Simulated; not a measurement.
## Collinear magnetic orders of hypothetical CoOsPd2

Aim: find out whether hypothetical CoOsPd2 carries moments, and which collinear order costs least.

Main program and level: unnamed code; PBE; plane-wave spin-polarised DFT, collinear, default PAW files, relaxation of atoms and cell.

## Step 1: The starting structure

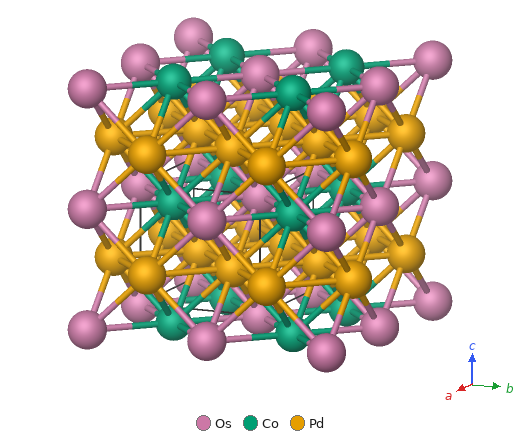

The cell as given, slightly off an axis (osmium pink, cobalt teal, palladium orange). 2×2×2 cells are drawn. Some periodic images of atoms are drawn too.

## Step 2: A first, coarse relaxation

Cell and atoms are relaxed together, until forces and stress fall under their thresholds.

The input, input.yaml:

```yaml
crystal:
  lattice:
    - [3.962326, 0.0, 0.0]
    - [0.0, 3.962326, 0.0]
    - [0.0, 0.0, 3.738132]
  atoms:
    - { symbol: Os, position: [0.0, 0.0, 0.0] }
    - { symbol: Co, position: [0.5, 0.5, 0.0], spin: 2.0 }
    - { symbol: Pd, position: [0.5, 0.0, 0.5] }
    - { symbol: Pd, position: [0.0, 0.5, 0.5] }
magnetization:
  spin_polarized: true
kpoints:
  mp_grid: { grid: [8, 8, 8] }
hamiltonian:
  xc: pbe
scf:
  occupations: { method: fermi_dirac, width: 0.1 }
  lower_state_search: "off"
relax:
  adjacent_minimum: "off"
  f_tol: 0.05
  max_steps: 40
  cell: { stress_tol: 0.5 }
```

The run is started by

```sh
> dft run input.yaml --threads 2 --pin off --max-ram 5120MiB --backend cpu --events-out ev --progress --plain --runs-dir out
```

Numbers of over 12 decimals in the logs are rounded to 6 here.

The program printed:

```text
Engine: dft, aarch64-unknown-linux-gnu
Pseudopotentials: kind: paw
Pseudopotential: Os, paw, valence charge 16, recommended cutoff 420 eV (normal), Os.paw
Pseudopotential: Co, paw, valence charge 17, recommended cutoff 420 eV (normal), Co.paw
Pseudopotential: Pd, paw, valence charge 18, recommended cutoff 420 eV (normal), Pd.paw
Functional definition: PBE
  parameter kappa = 0.804
  parameter beta = 0.066725
  exchange = pbe_x(kappa = kappa, mu = beta*pi^2/3)
  correlation = pbe_c(beta = beta)
Crystal: 4 atoms, lattice volume = 58.689 Å³
Basis set: ecut = 420 eV, 1125 PW (Γ), exchange–correlation on 54×54×50 points (8 copies of the dense FFT grid, shifted against one another)
Bands: 43, of which v1, the nominal top of the filled ones, is band 35 counted from 1 (34 counted from 0)
Symmetry: 16 space group operations
Space group: P4/mmm (ITA 123), of the structure as read, at distance tolerance 3.9e-5 Å
Magnetic group: BNS 123.339 (UNI 999), of the structure as read, at distance tolerance 3.9e-5 Å
k-points: 75 of 512
Non-local potential: Os, projectors of the file, l = 0: 3, l = 1: 2, l = 2: 2, l = 3: 1
Non-local potential: Co, projectors of the file, l = 0: 3, l = 1: 2, l = 2: 3, l = 3: 1
Non-local potential: Pd, projectors of the file, l = 0: 2, l = 1: 2, l = 2: 2, l = 3: 1
PAW form: soft (Blöchl's): semilocal exchange-correlation on the pseudo side does not see the compensation charge
PAW one-centre angular grid: Os, 590 points (default); XC on 64 Gauss nodes
PAW one-centre angular grid: Co, 590 points (default); XC on 64 Gauss nodes
PAW one-centre angular grid: Pd, 590 points (default); XC on 64 Gauss nodes
Initial density: superposition of atomic densities (chi_scale 0.1, normalization cell)
Starting moments: Σ|m| = 2 μB on 1 of 4 sites
Initial wavefunctions: pseudopotential atomic-orbital guess
Functional: x = pbe(κ = 0.804, μ = 0.219515), c = pbe(β = 0.066725)
SCF iter   1: F=—  HF=-30469.919200 eV  |F-HF|=—  |Δ(HF+E_count)|=         —  Δρ=3.02e-1 (↑1.71e-1 ↓3.02e-1)  dr2=1.66e2  dr2_m=5.22e0  M=0.433 μB ∫|m|=0.467 μB  β_m=0.30  ethr=3.10e-3  ⟨swp⟩=5.7  Hψ=21511  notcnv=0  defer=25
preconditioner: auto → Kerker (q_TF=auto, 2.803 Å⁻¹)  [metal: Δε(μ)=0.009 eV  Ē_g=7.647 eV  σ=0.100 eV  W_gap=0.02  n_scr=26 (ndim 8)  ℏωp=29.5 eV  f_vac=0.000  D(μ)=7.08/eV (n_scr^D=92)]
spin=Collinear: Kerker preconditioning applied to the charge; magnetization (m = ρ↑ − ρ↓) channel mixes plain (no charge-response kernel on spin).
SCF iter   2: F=—  HF=-30459.811043 eV  |F-HF|=—  |Δ(HF+E_count)|=    1.01e1  Δρ=2.86e-1 (↑1.76e-1 ↓2.86e-1)  dr2=9.46e1  dr2_m=1.85e0  M=2.701 μB ∫|m|=2.731 μB  β_m=1.00  ethr=3.10e-3  ⟨swp⟩=3.6  Hψ=15634  notcnv=0  defer=106
SCF iter   3: F=—  HF=-30456.858743 eV  |F-HF|=—  |Δ(HF+E_count)|=    2.95e0  Δρ=2.31e-1 (↑4.64e-2 ↓2.31e-1)  dr2=4.05e1  dr2_m=6.83e0  M=0.665 μB ∫|m|=0.720 μB  β_m=0.30  ethr=3.10e-3  ⟨swp⟩=3.2  Hψ=16283  notcnv=0  defer=73
SCF iter   4: F=—  HF=-30455.045556 eV  |F-HF|=—  |Δ(HF+E_count)|=    1.81e0  Δρ=6.10e-2 (↑3.10e-2 ↓6.10e-2)  dr2=3.84e0  dr2_m=7.49e-1  M=1.285 μB ∫|m|=1.392 μB  β_m=0.30  ethr=3.10e-3  ⟨swp⟩=2.5  Hψ=9986  notcnv=0  defer=109
SCF iter   5: F=—  HF=-30456.022278 eV  |F-HF|=—  |Δ(HF+E_count)|=   9.77e-1  Δρ=1.97e-1 (↑6.07e-2 ↓1.97e-1)  dr2=4.02e1  dr2_m=3.15e0  M=3.047 μB ∫|m|=3.112 μB  β_m=1.00  ethr=3.10e-3  ⟨swp⟩=2.8  Hψ=11657  notcnv=0  defer=106
SCF iter   6: F=—  HF=-30454.223642 eV  |F-HF|=—  |Δ(HF+E_count)|=    1.80e0  Δρ=5.71e-2 (↑5.71e-2 ↓4.19e-2)  dr2=2.00e-1  dr2_m=1.29e0  M=2.206 μB ∫|m|=2.342 μB  β_m=0.30  ethr=3.10e-3  ⟨swp⟩=2.5  Hψ=9184  notcnv=1  defer=101
SCF iter   7: F=—  HF=-30454.519488 eV  |F-HF|=—  |Δ(HF+E_count)|=   2.96e-1  Δρ=3.95e-2 (↑3.95e-2 ↓3.53e-2)  dr2=3.03e-2  dr2_m=7.49e-1  M=2.172 μB ∫|m|=2.315 μB  β_m=0.30  ethr=2.90e-4  ⟨swp⟩=1.6  Hψ=10210  notcnv=0  defer=97
[...]
SCF iter  25: F=-30454.855517 eV  HF=-30454.855517 eV  |F-HF|=4.44e-10  |Δ(HF+E_count)|=   3.14e-8  Δρ=2.32e-6 (↑5.77e-7 ↓2.32e-6)  dr2=1.62e-9  dr2_m=7.20e-10  M=2.691 μB ∫|m|=2.866 μB  ethr=1.45e-10  ⟨swp⟩=2.7  Hψ=19160  notcnv=0
SCF 1 converged in 25 iterations: F = -30454.855517 eV  dr2 = 1.62e-9
[...]
relax step   1: F+E_penalty+E_count = -30454.85551716 eV  Δ(F+E_penalty+E_count) = +0.000e0 eV  max|allowed force component| = 5.759e-29 eV/Å  Δτ_max = 0.0000 Å  P = -7.931 GPa  Ω = 58.689 Å³  (25 SCF iters, dr2 threshold 1.00e-7 eV, accepted)
[...]
relax step   2: F+E_penalty+E_count = -30455.03741725 eV  Δ(F+E_penalty+E_count) = -1.819e-1 eV  max|allowed force component| = 4.654e-29 eV/Å  Δτ_max = 0.0000 Å  P = +5.754 GPa  Ω = 54.548 Å³  energy of the carried Pulay correction = +2.292e-3 eV  (12 SCF iters, dr2 threshold 4.00e-7 eV, accepted)
[...]
relax step   4: F+E_penalty+E_count = -30455.07180103 eV  Δ(F+E_penalty+E_count) = -3.034e-3 eV  max|allowed force component| = 1.168e-28 eV/Å  Δτ_max = 0.0000 Å  P = +0.217 GPa  Ω = 55.948 Å³  energy of the carried Pulay correction = +1.452e-3 eV  (12 SCF iters, dr2 threshold 4.00e-7 eV, accepted)
[...]
relax step   5: F+E_penalty+E_count = -30455.07043777 eV  Δ(F+E_penalty+E_count) = +1.363e-3 eV  max|allowed force component| = 2.651e-28 eV/Å  Δτ_max = 0.0000 Å  P = +0.268 GPa  Ω = 55.948 Å³  stress off target by 3.07e-1 GPa  SCF on the basis re-selected at this cell (its energy is not comparable with the rows above)  (9 SCF iters)
basis re-selected at this cell: Δ(F+E_penalty+E_count) = +1.363e-3 eV, ΔP = +0.051 GPa vs the last step (what re-selecting the basis moved, of the pressure what is left beyond the Pulay correction that the steps carried, after the strain that the cell walked since its last selection, with what the two solves' SCF thresholds leave and, on support functions, any second-order correction that the steps lacked; it is no measure of the basis error at this ecutwfc). The dense FFT grid was sized anew with the basis: this SCF ran on 27×27×27 points, the steps before it on 27×27×25, so part of this shift can come from that change (see relax.cell in the input reference). [rest of the remark cut]
SCF converged after 9 iterations
Magnetization: 2.3893 μB (35.6946 up, 33.3054 down)
Absolute magnetization: 2.5445 μB (∫|ρ↑−ρ↓|, with the PAW one-centre terms)
Spin contamination: 0.1299 ħ² per cell (⟨S²⟩ above its minimum at these occupations)
Per-site moments (μB) at R_I (Å): [(0.568429, 1.099952), (1.582529, 1.099952), (0.127036, 1.099952), (0.127036, 1.099952)]
Free energy (F): -30455.070438 eV
Harris-Foulkes:  -30455.070438 eV  (|F-HF|=8.29e-10)
Internal energy: -30454.867006 eV  (E = F + TS)
E sigma→0 (E₀):  -30454.968722 eV
Entropy (-TS):   -0.203432 eV (-50.858 meV/atom)
Fermi energy:    20.751113 eV
--- Per-component energies (eV) ---
  E_band       = -615.801285
  E_kinetic    = 2039.205279
  E_local      = -7341.181671  (includes V_loc(G=0)·N_el)
  E_nonlocal   = 886.036759
  E_hartree    = 3033.109488
  E_xc         = -762.073852
  E_vxc        = -911.185125  (∫ρ·V_xc dr)
  E_paw        = -18026.134606  (= ΣΔE_a)
  E_vpaw       = -1354.895049  (= ΣTr[D̂ρ^β])
  E_aug_tail   = 0.000405  (compensation charges beyond the density's cutoff)
  E_ewald      = -10283.828808
  E_smearing   = -0.203432  (= −TS)
  E_closure    = 0.000000  (closes the sum)
  Σ components = -30455.070438   (vs F -30455.070438, Δ=0.00e0)
--- Forces (eV/Å), atoms counted from 1 ---
  atom   1  Os     0.00000000     0.00000000     0.00000000
  atom   2  Co     0.00000000    -0.00000000     0.00000000
  atom   3  Pd    -0.00000000    -0.00000000     0.00000000
  atom   4  Pd     0.00000000     0.00000000     0.00000000
  max |Σ_I F_I| component: 1.51e-28 eV/Å
--- Stress (GPa, compression-positive) ---
        0.306927       0.000000       0.000000
        0.000000       0.306927       0.000000
        0.000000       0.000000       0.189260
  P = ⅓ Tr σ = 0.2677 GPa (2.677 kbar)
--- Relaxed structure (4 steps of the walk, 4 accepted, 1 SCFs on fresh bases) ---
  F+E_penalty+E_count = -30455.07043777 eV   max|allowed force component| = 2.651e-28 eV/Å   (the final SCF, on the basis selected at the relaxed cell)
  cell:  # Å, volume = 55.9483 Å³
    - [3.771073, 0, 0.0]
    - [0, 3.771073, 0.0]
    - [0.0, 0.0, 3.934208]
  atoms:
    - { symbol: Os, position: [0, 0, 0.0] }
    - { symbol: Co, position: [0.500000, 0.500000, 0.0] }
    - { symbol: Pd, position: [0.500000, 0, 0.500000] }
    - { symbol: Pd, position: [0, 0.500000, 0.500000] }
```

It took 59 s on 2 threads of Arm Neoverse V2, shared host; peak memory 0.55 GiB; 1.9 min of CPU time.

Relaxation path:

```csv
step,energy less that of the first step (eV),largest force component (eV/Å),pressure (GPa),volume (Å³)
1,0.0000,0.0000,-7.93,58.69
2,-0.1819,0.0000,5.75,54.55
3,-0.2133,0.0000,0.65,55.81
4,-0.2163,0.0000,0.22,55.95
5*,-0.2149,0.0000,0.27,55.95
```

Relaxation steps marked * repeat the geometry before them on a plane-wave basis chosen anew for their cell, so energy and pressure can jump there.

The run keeps the 16 symmetry operations that it works with, so distortions that break them were not tested.

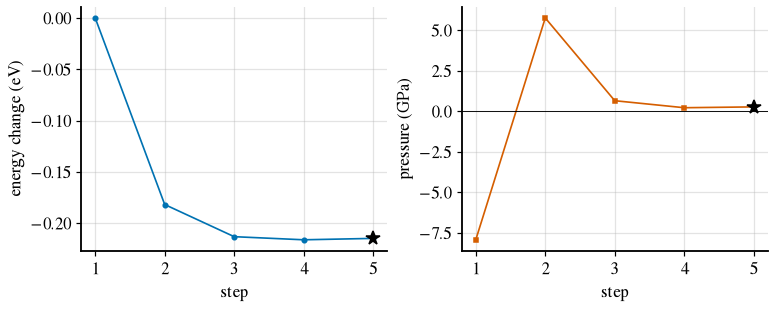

Energy and pressure along the relaxation. Stars mark steps on a basis chosen anew.

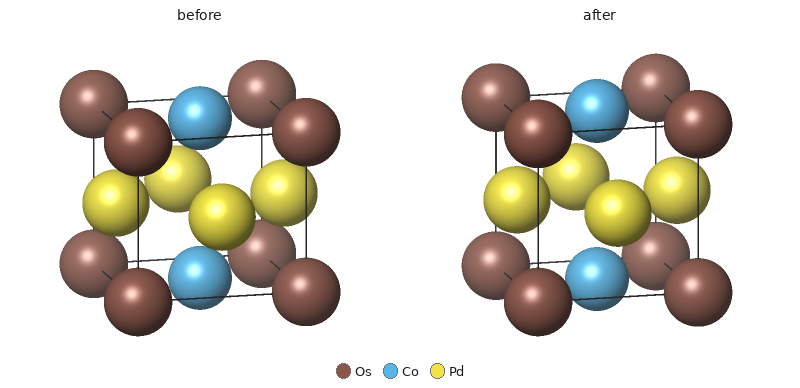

Before and after, at one scale.

```csv
"conventional cell, symmetrised",before,after,change
a (Å),3.962,3.771,-4.8 %
b (Å),3.962,3.771,-4.8 %
c (Å),3.738,3.934,+5.2 %
volume (Å³/atom),14.67,13.99,-4.7 %
```

Final coordinates:

```xyz
4
Lattice="3.7711 0.0000 0.0000 0.0000 3.7711 0.0000 0.0000 0.0000 3.9342" Properties=species:S:1:pos:R:3 pbc="T T T"
Os    0.0000    0.0000    0.0000
Co    1.8855    1.8855    0.0000
Pd    1.8855    0.0000    1.9671
Pd    0.0000    1.8855    1.9671
```

The relaxation ends with a pressure of 0.27 GPa.

## Step 3: Relaxation

This relaxation starts from the cell in which the run before ended, with a plane-wave basis chosen for that cell.

input.yaml, the sections that differ from step 2:

```yaml
crystal:
  lattice:
    - [3.7710726, 0.0, 0.0]
    - [0.0, 3.7710726, 0.0]
    - [0.0, 0.0, 3.93420776]
  atoms:
    - { symbol: Os, position: [0.0, 0.0, 0.0] }
    - { symbol: Co, position: [0.5, 0.5, 0.0], spin: 2.0 }
    - { symbol: Pd, position: [0.5, 0.0, 0.5] }
    - { symbol: Pd, position: [0.0, 0.5, 0.5] }
kpoints:
  mp_grid: { grid: [12, 12, 12] }
relax:
  adjacent_minimum: "off"
  f_tol: 0.01
  max_steps: 60
  cell: {}
# magnetization, hamiltonian, scf: as in step 2
```

The program printed:

```text
[...]
Crystal: 4 atoms, lattice volume = 55.948 Å³
Basis set: ecut = 420 eV, 1085 PW (Γ), exchange–correlation on 54×54×54 points (8 copies of the dense FFT grid, shifted against one another)
Bands: 43, of which v1, the nominal top of the filled ones, is band 35 counted from 1 (34 counted from 0)
Symmetry: 16 space group operations
[...]
k-points: 196 of 1728
[...]
Starting moments: Σ|m| = 2 μB on 1 of 4 sites
[...]
SCF iter   1: F=—  HF=-30470.561296 eV  |F-HF|=—  |Δ(HF+E_count)|=         —  Δρ=3.10e-1 (↑1.76e-1 ↓3.10e-1)  dr2=1.75e2  dr2_m=5.25e0  M=0.384 μB ∫|m|=0.424 μB  β_m=0.30  ethr=3.10e-3  ⟨swp⟩=5.6  Hψ=56209  notcnv=0  defer=67
[...]
SCF iter  23: F=-30455.074295 eV  HF=-30455.074295 eV  |F-HF|=1.14e-8  |Δ(HF+E_count)|=  8.08e-10  Δρ=3.99e-6 (↑1.48e-6 ↓3.99e-6)  dr2=1.18e-8  dr2_m=1.50e-9  M=2.432 μB ∫|m|=2.588 μB  ethr=1.45e-10  ⟨swp⟩=3.0  Hψ=44814  notcnv=0
SCF 1 converged in 23 iterations: F = -30455.074295 eV  dr2 = 1.18e-8
[...]
relax step   1: F+E_penalty+E_count = -30455.07429505 eV  Δ(F+E_penalty+E_count) = +0.000e0 eV  max|allowed force component| = 4.733e-29 eV/Å  Δτ_max = 0.0000 Å  P = +0.271 GPa  Ω = 55.948 Å³  (23 SCF iters, dr2 threshold 1.00e-7 eV, accepted)
[...]
relax step   2: F+E_penalty+E_count = -30455.07429730 eV  Δ(F+E_penalty+E_count) = -2.251e-6 eV  max|allowed force component| = 3.361e-28 eV/Å  Δτ_max = 0.0000 Å  P = -0.151 GPa  Ω = 56.059 Å³  energy of the carried Pulay correction = -6.303e-5 eV  (10 SCF iters, dr2 threshold 2.76e-7 eV, accepted)
[...]
relax step   4: F+E_penalty+E_count = -30455.07437734 eV  Δ(F+E_penalty+E_count) = -3.889e-5 eV  max|allowed force component| = 6.646e-29 eV/Å  Δτ_max = 0.0000 Å  P = -0.010 GPa  Ω = 56.021 Å³  stress off target by 2.89e-2 GPa  SCF on the basis re-selected at this cell (its energy is not comparable with the rows above)  (9 SCF iters)
basis re-selected at this cell: Δ(F+E_penalty+E_count) = -3.889e-5 eV, ΔP = -0.001 GPa vs the last step (what re-selecting the basis moved, of the pressure what is left beyond the Pulay correction that the steps carried, after the strain that the cell walked since its last selection, with what the two solves' SCF thresholds leave and, on support functions, any second-order correction that the steps lacked; it is no m [...]
SCF converged after 9 iterations
Magnetization: 2.4410 μB (35.7205 up, 33.2795 down)
Absolute magnetization: 2.5972 μB (∫|ρ↑−ρ↓|, with the PAW one-centre terms)
[...]
Per-site moments (μB) at R_I (Å): [(0.595655, 1.100798), (1.594191, 1.100798), (0.132041, 1.100798), (0.132041, 1.100798)]
Free energy (F): -30455.074377 eV
[...]
Internal energy: -30454.875313 eV  (E = F + TS)
E sigma→0 (E₀):  -30454.974845 eV
Entropy (-TS):   -0.199065 eV (-49.766 meV/atom)
Fermi energy:    20.715785 eV
[...]
--- Stress (GPa, compression-positive) ---
       -0.000143       0.000000       0.000000
        0.000000      -0.000143       0.000000
        0.000000       0.000000      -0.028914
  P = ⅓ Tr σ = -0.0097 GPa (-0.097 kbar)
--- Relaxed structure (3 steps of the walk, 3 accepted, 1 SCFs on fresh bases) ---
[...]
cell:  # Å, volume = 56.0213 Å³
    - [3.773972, 0, 0.0]
    - [0, 3.773972, 0.0]
    - [0.0, 0.0, 3.933288]
  atoms:
    - { symbol: Os, position: [0, 0, 0.0] }
    - { symbol: Co, position: [0.5, 0.5, 0.0] }
    - { symbol: Pd, position: [0.5, 0, 0.500000] }
    - { symbol: Pd, position: [0, 0.5, 0.500000] }
```

The job ended after 1.7 min (2 threads; peak memory 0.85 GiB; 3.3 min of CPU time).

Little changed from the start: no atom moved by 0.005 Å and no cell edge by 0.1 %.

## Step 4: Start 1: ferro +

The first start has every moment pointing the same way.

input.yaml, the sections that differ from step 3:

```yaml
crystal:
  lattice:
    - [3.77397224, 0.0, 0.0]
    - [0.0, 3.77397224, 0.0]
    - [0.0, 0.0, 3.93328754]
  atoms:
    - { symbol: Os, position: [0.0, 0.0, 0.0] }
    - { symbol: Co, position: [0.5, 0.5, 0.0], spin: 2.0 }
    - { symbol: Pd, position: [0.5, 0.0, 0.5] }
    - { symbol: Pd, position: [0.0, 0.5, 0.5] }
checkpoint:
  write: ground.run
  compress: false
  write_wavefunctions: false
  write_every: 100000
# magnetization, kpoints, hamiltonian, scf: as in step 3
# relax: removed
```

The program printed:

```text
[...]
Crystal: 4 atoms, lattice volume = 56.021 Å³
Basis set: ecut = 420 eV, 1085 PW (Γ)
Bands: 43, of which v1, the nominal top of the filled ones, is band 35 counted from 1 (34 counted from 0)
Symmetry: 16 space group operations
[...]
k-points: 196 of 1728
[...]
Starting moments: Σ|m| = 2 μB on 1 of 4 sites
[...]
SCF iter   1: F=—  HF=-30470.558834 eV  |F-HF|=—  |Δ(HF+E_count)|=         —  Δρ=3.09e-1 (↑1.76e-1 ↓3.09e-1)  dr2=1.75e2  dr2_m=5.25e0  M=0.384 μB ∫|m|=0.425 μB  β_m=0.30  ethr=3.10e-3  ⟨swp⟩=5.6  Hψ=56361  notcnv=0  defer=64
[...]
SCF iter  24: F=-30455.074380 eV  HF=-30455.074380 eV  |F-HF|=1.72e-9  |Δ(HF+E_count)|=  5.60e-10  Δρ=1.70e-6 (↑3.70e-7 ↓1.70e-6)  dr2=2.12e-9  dr2_m=2.52e-10  M=2.441 μB ∫|m|=2.597 μB  ethr=1.54e-11  ⟨swp⟩=1.0  Hψ=35083  notcnv=0
SCF 1 converged in 24 iterations: F = -30455.074380 eV  dr2 = 2.12e-9
[...]
SCF converged after 24 iterations
an eigenvalue changed by more than its tolerance at an iteration that met the thresholds in force, so the SCF went on 1 time: the last check found none over its tolerance
Magnetization: 2.4411 μB (35.7205 up, 33.2795 down)
Absolute magnetization: 2.5972 μB (∫|ρ↑−ρ↓|, with the PAW one-centre terms)
[...]
Per-site moments (μB) at R_I (Å): [(0.595669, 1.100798), (1.594204, 1.100798), (0.132044, 1.100798), (0.132044, 1.100798)]
Free energy (F): -30455.074380 eV
[...]
Internal energy: -30454.875316 eV  (E = F + TS)
E sigma→0 (E₀):  -30454.974848 eV
Entropy (-TS):   -0.199064 eV (-49.766 meV/atom)
Fermi energy:    20.715788 eV
[...]
```

Run time: 47 s. Hardware: 2 threads; peak memory 0.81 GiB.

The column dr2 measures how far the density is from self-consistency, as an energy; F and HF (Harris–Foulkes) agree once it is small.

Site moment by atom:

```csv
atom,site moment (μB)
Os1,0.60
Co2,1.59
Pd3,0.13
Pd4,0.13
```

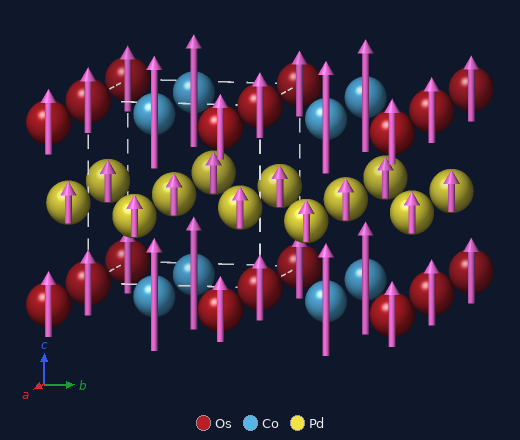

Site moment as arrows, the longest 1.59 μB. Up and down stand for the sign. Arrows give size and sign along the axis of quantisation, drawn up and down the page. Each arrow also spans its atom, so small moments look longer than they are. 2×2×1 cells are drawn. Some periodic images of atoms are drawn too.

The run ends ferromagnetic, with moments up to 1.59 μB.

[end of part 1 of 2]

[Logs and program files are shortened in this print: banners, set-up blocks, solver, clock and traceback lines can be left out without a mark of their own.]

[Logs are printed without paths, hosts, clocks, repeated set-up lines and the standing remarks that a program may print on its own settings, such as how far it seeks lower states.]

[Hosts, paths, dates, database ids (printed as entryN), source tags and the programs' standing remarks are cut or masked in the printed files.]

[Where a cell is said to come from a database of computed structures, the database is the Materials Project.]
